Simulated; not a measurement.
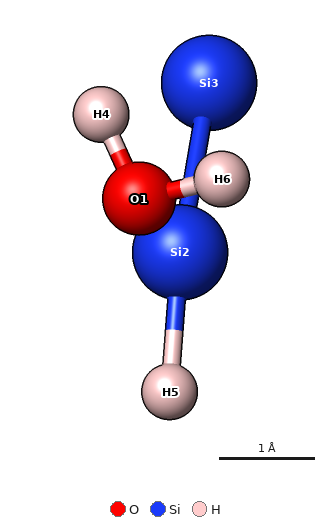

*The starting structure (ball-and-stick view, seen at an oblique angle; atoms are numbered from 1 in the order of the input).*

Bond lengths as drawn: H–O 0.98 to 0.99 Å, H–Si 1.51 Å and Si–Si 2.17 Å.

Geometry relaxation, with input and output: Si2H3O

System: Si2H3O, multiplicity 2.
Method: UKS PBE0-D4/def2-TZVP.

Figures and captions count atoms from 1; the log counts them from 0 in places.

## Input file
```yaml
crystal:
  periodic: [false, false, false]
  atoms:
    - {symbol: O, position_ang: [-1.444104, 0.132710, -1.273018]}
    - {symbol: Si, position_ang: [0.405390, 0.245727, -0.267169]}
    - {symbol: Si, position_ang: [0.257303, -0.814830, 1.625617]}
    - {symbol: H, position_ang: [-2.046284, 0.035817, -0.498638]}
    - {symbol: H, position_ang: [1.022615, 1.060924, -1.376952]}
    - {symbol: H, position_ang: [-1.457678, -0.752936, -1.696954]}
basis:
  gaussian: {orbitals: def2-TZVP}
magnetization: {spin_polarized: true, initial_magnetization: 1}
hamiltonian: {xc: pbe0, dispersion: d4}
relax: {f_tol: 0.005, max_steps: 200}
```

Machine: 2 threads of Arm Neoverse V2, 23 GiB of memory available, shared host.

Launch command:
```bash
dft run in.yaml --threads 2 --pin off --events-out ev --progress --plain --max-ram 4352MiB
```

## Log
```
Functional definition: PBE0
  name "PBE0"
  cite "Adamo & Barone, J. Chem. Phys. 110, 6158 (1999) doi:10.1063/1.478522"
  cite "Perdew, Burke & Ernzerhof, Phys. Rev. Lett. 77, 3865 (1996) doi:10.1103/PhysRevLett.77.3865"
  parent pbe
  parameter a = 0.25
  parameter kappa = 0.804
  parameter beta = 0.06672455060314922
  exchange = (1 - a)*pbe_x(kappa = kappa, mu = beta*pi^2/3) + a*exact_x
  correlation = pbe_c(beta = beta)
819 factors; their error is unknown
mean field evaluation 1: about -17837.0197 eV, gradient 3.0e1 eV
mean field evaluation 2: about -17832.9777 eV, gradient 4.6e1 eV
mean field evaluation 4: about -17840.1738 eV, gradient 3.1e0 eV
mean field evaluation 8: about -17840.2637 eV, gradient 8.3e-2 eV
mean field evaluation 16: about -17840.3327 eV, gradient 1.7e-3 eV
mean field evaluation 32: about -17840.3327 eV, gradient 1.8e-5 eV
mean field -17840.33274427 eV, -655.6201357400 hartree, gradient 6.5e-6 eV, S^2 0.765708; 4 other end points of the search recorded, 0 dependent functions left out
the calculation of the forces begins
reference -17840.33277151 eV, -655.6201367412 hartree; 20, 19 occupied and 103, 104 virtual orbitals, 819 factors
relax step   1: F+E_penalty+E_count = -17840.44413698 eV  Δ(F+E_penalty+E_count) = +0.000e0 eV  max|allowed force component| = 8.112e-1 eV/Å  Δτ_max = 0.0000 Å  (78 SCF iters, accepted)
these checks for a lower state are left out or cut short: starts, cluster_reference, orbital_swaps, neighbouring_geometries, increment
819 factors; their error is unknown
mean field -17840.35611338 eV, -655.6209945391 hartree, gradient 2.3e-5 eV, S^2 0.763836; 0 other end points of the search recorded, 0 dependent functions left out
the calculation of the forces begins
reference -17840.35614053 eV, -655.6209955368 hartree; 20, 19 occupied and 103, 104 virtual orbitals, 819 factors
relax step   2: F+E_penalty+E_count = -17840.46781234 eV  Δ(F+E_penalty+E_count) = -2.368e-2 eV  max|allowed force component| = 3.225e-1 eV/Å  Δτ_max = 0.0368 Å  (52 SCF iters, accepted)
these checks for a lower state are left out or cut short: starts, cluster_reference, orbital_swaps, neighbouring_geometries, increment
819 factors; their error is unknown
mean field -17840.36175533 eV, -655.6212018767 hartree, gradient 1.8e-5 eV, S^2 0.763749; 0 other end points of the search recorded, 0 dependent functions left out
the calculation of the forces begins
reference -17840.36178250 eV, -655.6212028753 hartree; 20, 19 occupied and 103, 104 virtual orbitals, 819 factors
relax step   3: F+E_penalty+E_count = -17840.47364409 eV  Δ(F+E_penalty+E_count) = -5.832e-3 eV  max|allowed force component| = 1.008e-1 eV/Å  Δτ_max = 0.0169 Å  (48 SCF iters, accepted)
these checks for a lower state are left out or cut short: starts, cluster_reference, orbital_swaps, neighbouring_geometries, increment
819 factors; their error is unknown
mean field evaluation 64: about -17840.2950 eV, gradient 3.1e-2 eV
mean field -17840.36367648 eV, -655.6212724780 hartree, gradient 8.2e-6 eV, S^2 0.763764; 0 other end points of the search recorded, 0 dependent functions left out
the calculation of the forces begins
reference -17840.36370374 eV, -655.6212734798 hartree; 20, 19 occupied and 103, 104 virtual orbitals, 819 factors
relax step   4: F+E_penalty+E_count = -17840.47508662 eV  Δ(F+E_penalty+E_count) = -1.443e-3 eV  max|allowed force component| = 1.335e-1 eV/Å  Δτ_max = 0.0484 Å  (54 SCF iters, accepted)
these checks for a lower state are left out or cut short: starts, cluster_reference, orbital_swaps, neighbouring_geometries, increment
819 factors; their error is unknown
mean field -17840.36547278 eV, -655.6213384908 hartree, gradient 1.2e-5 eV, S^2 0.764359; 0 other end points of the search recorded, 0 dependent functions left out
the calculation of the forces begins
reference -17840.36549997 eV, -655.6213394900 hartree; 20, 19 occupied and 103, 104 virtual orbitals, 819 factors
relax step   5: F+E_penalty+E_count = -17840.47710280 eV  Δ(F+E_penalty+E_count) = -2.016e-3 eV  max|allowed force component| = 3.192e-2 eV/Å  Δτ_max = 0.0348 Å  (53 SCF iters, accepted)
these checks for a lower state are left out or cut short: starts, cluster_reference, orbital_swaps, neighbouring_geometries, increment
819 factors; their error is unknown
mean field -17840.36675824 eV, -655.6213857304 hartree, gradient 6.0e-6 eV, S^2 0.764346; 0 other end points of the search recorded, 0 dependent functions left out
the calculation of the forces begins
reference -17840.36678533 eV, -655.6213867259 hartree; 20, 19 occupied and 103, 104 virtual orbitals, 819 factors
relax step   6: F+E_penalty+E_count = -17840.47842900 eV  Δ(F+E_penalty+E_count) = -1.326e-3 eV  max|allowed force component| = 7.556e-2 eV/Å  Δτ_max = 0.1018 Å  (49 SCF iters, accepted)
these checks for a lower state are left out or cut short: starts, cluster_reference, orbital_swaps, neighbouring_geometries, increment
819 factors; their error is unknown
mean field evaluation 96: about -17840.3677 eV, gradient 2.0e-1 eV
mean field -17840.36776891 eV, -655.6214228719 hartree, gradient 2.5e-5 eV, S^2 0.764401; 0 other end points of the search recorded, 0 dependent functions left out
the calculation of the forces begins
reference -17840.36779599 eV, -655.6214238669 hartree; 20, 19 occupied and 103, 104 virtual orbitals, 819 factors
relax step   7: F+E_penalty+E_count = -17840.47944633 eV  Δ(F+E_penalty+E_count) = -1.017e-3 eV  max|allowed force component| = 2.162e-2 eV/Å  Δτ_max = 0.0259 Å  (48 SCF iters, accepted)
these checks for a lower state are left out or cut short: starts, cluster_reference, orbital_swaps, neighbouring_geometries, increment
819 factors; their error is unknown
mean field -17840.36775408 eV, -655.6214223269 hartree, gradient 1.9e-5 eV, S^2 0.764502; 0 other end points of the search recorded, 0 dependent functions left out
the calculation of the forces begins
reference -17840.36778115 eV, -655.6214233215 hartree; 20, 19 occupied and 103, 104 virtual orbitals, 819 factors
relax step   8: F+E_penalty+E_count = -17840.47952320 eV  Δ(F+E_penalty+E_count) = -7.687e-5 eV  max|allowed force component| = 7.514e-3 eV/Å  Δτ_max = 0.0133 Å  (50 SCF iters, accepted)
these checks for a lower state are left out or cut short: starts, cluster_reference, orbital_swaps, neighbouring_geometries, increment
819 factors; their error is unknown
mean field -17840.36775324 eV, -655.6214222961 hartree, gradient 1.9e-5 eV, S^2 0.764490; 0 other end points of the search recorded, 0 dependent functions left out
the calculation of the forces begins
reference -17840.36778030 eV, -655.6214232904 hartree; 20, 19 occupied and 103, 104 virtual orbitals, 819 factors
relax step   9: F+E_penalty+E_count = -17840.47948622 eV  Δ(F+E_penalty+E_count) = +3.698e-5 eV  max|allowed force component| = 5.176e-2 eV/Å  Δτ_max = 0.0170 Å  (49 SCF iters, rejected (line search))
these checks for a lower state are left out or cut short: starts, cluster_reference, orbital_swaps, neighbouring_geometries, increment
819 factors; their error is unknown
mean field -17840.36781319 eV, -655.6214244990 hartree, gradient 1.9e-5 eV, S^2 0.764501; 0 other end points of the search recorded, 0 dependent functions left out
the calculation of the forces begins
reference -17840.36784025 eV, -655.6214254934 hartree; 20, 19 occupied and 103, 104 virtual orbitals, 819 factors
relax step  10: F+E_penalty+E_count = -17840.47953789 eV  Δ(F+E_penalty+E_count) = -1.469e-5 eV  max|allowed force component| = 4.573e-3 eV/Å  Δτ_max = 0.0085 Å  (50 SCF iters, accepted)
819 factors; their error is unknown
mean field evaluation 128: about -17833.9312 eV, gradient 4.3e1 eV
mean field evaluation 160: about -17840.1930 eV, gradient 1.4e0 eV
```

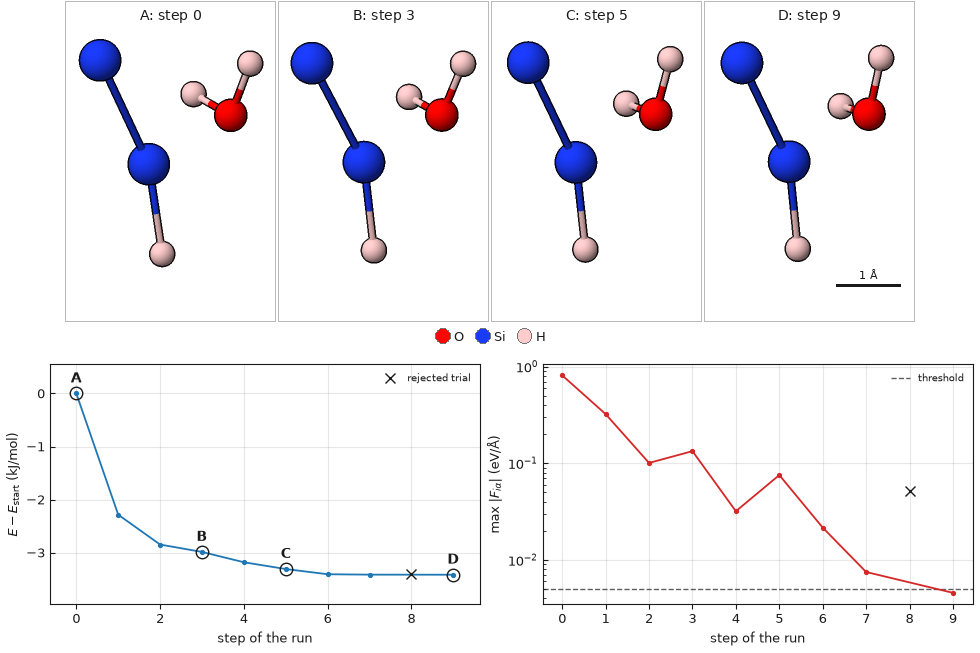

*Frames of the relaxation (ball-and-stick view, seen at a tilt) above the curves, on which the letters mark them (the first geometry is step 0 here and step 1 in the log).*

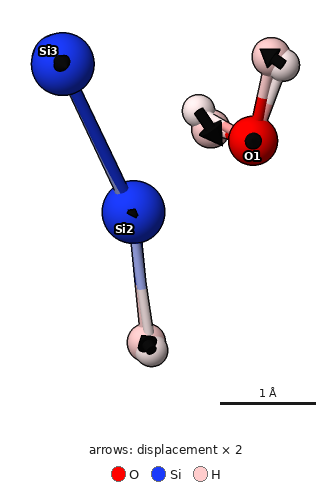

*Start (faint) and end (solid) with the displacements as black arrows, magnified 2 times (ball-and-stick view, seen at a tilt). The two geometries are laid on each other by the best rigid fit.*

After 9 geometry steps the energy has fallen by 3.42 kJ/mol. Largest force component: 0.81 eV/Å at the start, 0.0046 eV/Å at the end. The line search rejected the trial step at point 8 (counted from 0) and went back. H6 moves most after the best rigid fit: 0.23 Å. By element the largest moves are H 0.23 Å, Si 0.10 Å, O 0.09 Å. Among the contacts that change: Si2–Si3 2.175 → 2.150 Å, Si2–H5 1.509 → 1.491 Å, O1–H6 0.982 → 0.967 Å, O1–H4 0.986 → 0.971 Å. Among the angles that change: H4–O1–H6 104.0° → 106.9°. (Atoms are counted from 1 in the order of the input.)

```
mean field -17840.36781319 eV, -655.6214244990 hartree, gradient 1.1e-5 eV, S^2 0.764501; 5 other end points of the search recorded, 0 dependent functions left out
the calculation of the forces begins
reference -17840.36784025 eV, -655.6214254934 hartree; 20, 19 occupied and 103, 104 virtual orbitals, 819 factors
Total energy: -17840.47956495 eV, -655.6255313004 hartree
Atom 0 at    -1.423142     0.143869    -1.190837 Å, force    -0.000161    -0.004078     0.004574 eV/Å
Atom 1 at     0.365889     0.237128    -0.246782 Å, force     0.000927    -0.000467     0.002706 eV/Å
Atom 2 at     0.275755    -0.729117     1.671684 Å, force    -0.001087     0.001877    -0.004507 eV/Å
Atom 3 at    -2.020877    -0.115050    -0.470999 Å, force    -0.001003     0.001076    -0.001322 eV/Å
Atom 4 at     0.983838     0.939930    -1.406941 Å, force     0.001433     0.000345    -0.000495 eV/Å
Atom 5 at    -1.444221    -0.569348    -1.843239 Å, force    -0.000109     0.001248    -0.000956 eV/Å
Dipole moment:    -0.673746    -0.103089    -0.783258 e Å
```

## Trajectory as extended XYZ (Å, eV, eV/Å), 10 frames, from step=1 to step=10
```
6
Properties=species:S:1:pos:R:3:forces:R:3 step=1 energy=-17840.44414
O    -1.4441    0.1327   -1.2730   -0.2671  -0.8112   0.3958
Si    0.4054    0.2457   -0.2672   -0.1002  -0.0524   0.0694
Si    0.2573   -0.8148    1.6256    0.0342   0.2078  -0.3688
H    -2.0463    0.0358   -0.4986    0.4463   0.1612  -0.5304
H     1.0226    1.0609   -1.3770   -0.1596  -0.1730   0.2123
H    -1.4577   -0.7529   -1.6970    0.0464   0.6676   0.2217
6
Properties=species:S:1:pos:R:3:forces:R:3 step=2 energy=-17840.46781
O    -1.4294    0.1294   -1.2676   -0.0367  -0.3225   0.2223
Si    0.3985    0.2393   -0.2595   -0.1134   0.0279  -0.1051
Si    0.2599   -0.8069    1.6154    0.0140   0.0309  -0.0485
H    -2.0304    0.0413   -0.5052    0.1185   0.0986  -0.1582
H     0.9899    1.0450   -1.3717   -0.0187  -0.0512   0.0752
H    -1.4512   -0.7407   -1.6986    0.0362   0.2164   0.0141
6
Properties=species:S:1:pos:R:3:forces:R:3 step=3 energy=-17840.47364
O    -1.4216    0.1236   -1.2538    0.0860  -0.0429   0.0563
Si    0.3901    0.2389   -0.2621   -0.1008   0.0118  -0.0680
Si    0.2629   -0.7988    1.6116    0.0106  -0.0235   0.0542
H    -2.0326    0.0366   -0.5063   -0.0257   0.0443   0.0390
H     0.9881    1.0358   -1.3679    0.0121   0.0091  -0.0183
H    -1.4496   -0.7286   -1.7086    0.0178   0.0012  -0.0632
6
Properties=species:S:1:pos:R:3:forces:R:3 step=4 energy=-17840.47509
O    -1.4192    0.1166   -1.2503    0.0436   0.1335   0.1081
Si    0.3646    0.2542   -0.2431   -0.0236  -0.0112  -0.0588
Si    0.3073   -0.7907    1.6291   -0.0171  -0.0277   0.0599
H    -2.0490    0.0283   -0.5192   -0.0236   0.0109   0.0215
H     0.9981    1.0081   -1.3585   -0.0158   0.0161  -0.0396
H    -1.4646   -0.7091   -1.7453    0.0366  -0.1217  -0.0910
6
Properties=species:S:1:pos:R:3:forces:R:3 step=5 energy=-17840.47710
O    -1.4067    0.1249   -1.2338   -0.0233  -0.0238  -0.0123
Si    0.3622    0.2463   -0.2458    0.0176   0.0011  -0.0214
Si    0.2930   -0.7870    1.6373   -0.0067   0.0019   0.0089
H    -2.0407    0.0146   -0.5089   -0.0270  -0.0145   0.0143
H     0.9722    0.9963   -1.3785    0.0319   0.0082   0.0010
H    -1.4427   -0.6877   -1.7573    0.0075   0.0271   0.0096
6
Properties=species:S:1:pos:R:3:forces:R:3 step=6 energy=-17840.47843
O    -1.4224    0.1370   -1.2024    0.0474   0.0454   0.0007
Si    0.3786    0.2451   -0.2442   -0.0756  -0.0280  -0.0048
Si    0.2762   -0.7468    1.6598    0.0091   0.0035   0.0038
H    -2.0332   -0.0813   -0.4826   -0.0179   0.0092   0.0728
H     0.9883    0.9597   -1.4000    0.0074   0.0086  -0.0141
H    -1.4503   -0.6063   -1.8178    0.0297  -0.0387  -0.0584
6
Properties=species:S:1:pos:R:3:forces:R:3 step=7 energy=-17840.47945
O    -1.4221    0.1404   -1.1975    0.0216   0.0142   0.0018
Si    0.3678    0.2357   -0.2473   -0.0033   0.0060  -0.0154
Si    0.2782   -0.7358    1.6681   -0.0018   0.0004  -0.0004
H    -2.0244   -0.0966   -0.4745   -0.0109  -0.0117   0.0037
H     0.9840    0.9503   -1.4017   -0.0015  -0.0053   0.0072
H    -1.4462   -0.5866   -1.8342   -0.0041  -0.0035   0.0031
6
Properties=species:S:1:pos:R:3:forces:R:3 step=8 energy=-17840.47952
O    -1.4218    0.1426   -1.1922   -0.0075  -0.0061  -0.0021
Si    0.3662    0.2378   -0.2480    0.0053   0.0025  -0.0026
Si    0.2738   -0.7320    1.6682   -0.0001  -0.0011   0.0034
H    -2.0211   -0.1090   -0.4711    0.0005   0.0034   0.0033
H     0.9850    0.9442   -1.4058   -0.0021  -0.0019   0.0016
H    -1.4449   -0.5763   -1.8383    0.0039   0.0033  -0.0037
6
Properties=species:S:1:pos:R:3:forces:R:3 step=9 energy=-17840.47949 accepted=F
O    -1.4236    0.1447   -1.1881   -0.0216  -0.0518  -0.0034
Si    0.3674    0.2369   -0.2462   -0.0065   0.0005  -0.0043
Si    0.2743   -0.7259    1.6737    0.0004   0.0010  -0.0028
H    -2.0199   -0.1225   -0.4690    0.0257   0.0114  -0.0313
H     0.9841    0.9369   -1.4090    0.0007  -0.0013   0.0030
H    -1.4450   -0.5626   -1.8485    0.0013   0.0401   0.0388
6
Properties=species:S:1:pos:R:3:forces:R:3 step=10 energy=-17840.47954
O    -1.4231    0.1439   -1.1908   -0.0002  -0.0041   0.0046
Si    0.3659    0.2371   -0.2468    0.0009  -0.0005   0.0027
Si    0.2758   -0.7291    1.6717   -0.0011   0.0019  -0.0045
H    -2.0209   -0.1150   -0.4710   -0.0010   0.0011  -0.0013
H     0.9838    0.9399   -1.4069    0.0014   0.0003  -0.0005
H    -1.4442   -0.5693   -1.8432   -0.0001   0.0012  -0.0010
```

## Key numbers

```json
{"quantity": "outcome", "value": "converged"}
{"quantity": "total energy", "value": "−17840.4796 eV"}
{"quantity": "mean-field energy", "value": "−17840.3678 eV"}
{"quantity": "dispersion energy", "value": "−0.1117 eV"}
{"quantity": "⟨S²⟩", "value": "0.765"}
{"quantity": "SCF solution under orbital rotations", "value": "stable"}
{"quantity": "largest force (length of the vector) at the end", "value": "0.006 eV/Å"}
{"quantity": "dipole moment", "value": "4.99 D"}
{"quantity": "wall time", "value": "39 s (CPU time 75 s)"}
{"quantity": "peak memory", "value": "0.26 GiB"}
```
